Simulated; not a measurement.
# Infrared lines of SrO

SrO in the hexagonal space group P6₃/mmc; a = 3.472 Å and c = 6.078 Å. The modes were computed with LDA by linear response (a plane-wave cutoff of 420 eV and 6 × 6 × 4 k-points). Each line is drawn with a width of 12 cm⁻¹, chosen for the plot; the lines are those of transverse modes, and the longitudinal ones of polar modes lie higher.

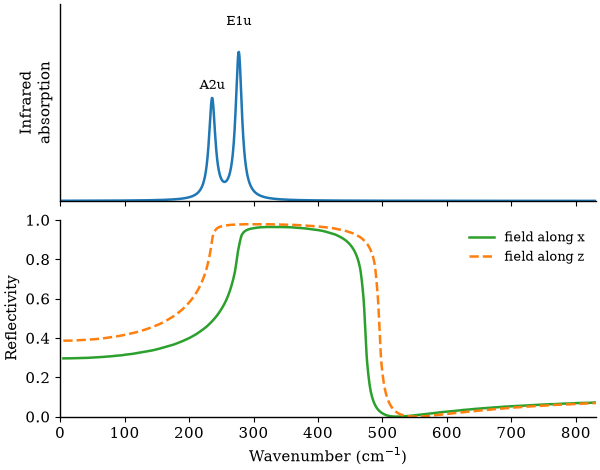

Of the 12 modes at the zone centre three are acoustic. The other 9 lie at six frequencies. The strongest infrared line is the E1u one at 277.1 cm⁻¹. With the field along x more than 80 % of the light is reflected from about 275 to 460 cm⁻¹: the reststrahlen band. The reflectivity treats each mode as an oscillator whose damping is assumed to be 2 % of its frequency.

| frequency (cm⁻¹) | modes | infrared (strongest = 100) |
| --- | --- | --- |
| 125.0 | 2 | 0 |
| 216.9 | 2 | 0 |
| 235.8 | 1 | 68 |
| 246.2 | 1 | 0 |
| 277.1 | 2 | 100 |
| 488.1 | 1 | 0 |

This is not the usual form of SrO, which has the space group Fm3̄m.

Run time: 20 s on 4 threads of Arm Neoverse V2, shared host (DFPT phonons, LDA, SrO, 4 atoms, k-mesh 6×6×4, cutoff 420 eV).
